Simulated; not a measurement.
System: C.

Input file:

```
crystal:
  lattice:
    - [2.4113902027, 0.0, 0.0]
    - [-1.2056951013, 2.088325174, 0.0]
    - [0.0, 0.0, 4.5351015542]
  atoms:
    - { symbol: C, position: [0.3333333333, 0.6666666667, 0.0538803561] }
    - { symbol: C, position: [0.6666666667, 0.3333333333, 0.5538803561] }
    - { symbol: C, position: [0.3333333333, 0.6666666667, 0.4461196439] }
    - { symbol: C, position: [0.6666666667, 0.3333333333, 0.9461196439] }
basis:
  ecutwfc: 520.0
kpoints:
  mp_grid: { grid: [12, 12, 6] }
hamiltonian:
  xc: pbe
  pseudopotentials: { kind: paw, paw: { folder: soft_1 } }
scf:
  occupations: { method: gaussian, width: 0.05 }
output:
  forces: true
  stress: true
  eigenvalues: true
  write_density: true
  write_potential: true
  elf: true
  volumetric_format: npy
```

Command:

```sh
dft run input.yaml --threads 1 --pin off --max-ram 2048MiB --backend cpu --events-out ev --progress --plain --runs-dir out
```

Below, planes, directions and counts refer to the conventional cell (a = 2.41 Å, b = 2.41 Å, c = 4.54 Å, α = 90.00°, β = 90.00°, γ = 120.00°).

Space group P6₃/mmc; changed on purpose from its base cell (shift of C1 along [0 0 1], its symmetry partners moved alike: -0.037 A in the relaxed cell; c/a of the conventional cell at fixed volume 1.8807); not relaxed (largest force 1.1 eV/Å); computed pressure about 17 GPa in this cell; PAW files of the earlier set (soft_1).

Level of theory: DFT PBE, scalar-relativistic, plane waves, PAW.

### What can the converged valence pseudo-density and electron localisation function tell about the bonding?

C–C (1.48 Å): ρ at the midpoint is about 1.9 e/Å³; the ELF peaks at about 0.95 between the atoms (localised, covalent bonding).

### Does the calculation give a band gap?

It is gapped, with a Kohn–Sham gap of 0.41 eV on the k-point mesh (the band edges may lie off the mesh, which would make the gap smaller).

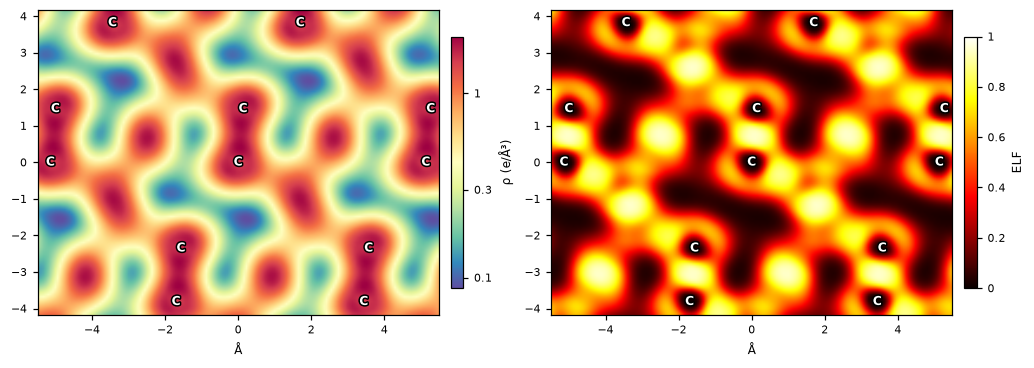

Computed valence pseudo-density and electron localisation function on the (111) plane of the conventional cell, in this order. Atoms just off the plane (C, 0.5 Å away) can leave unmarked features too.

In a PAW calculation such maps are meaningful between the atoms, not at the nuclei.

Run time: the PBE single point behind this (4 atoms in its input) took 1.1 s of wall time on one thread of Intel Xeon 6975P-C (Granite Rapids), with a peak memory of 0.33 GiB. The host was shared, and the program was a development build.
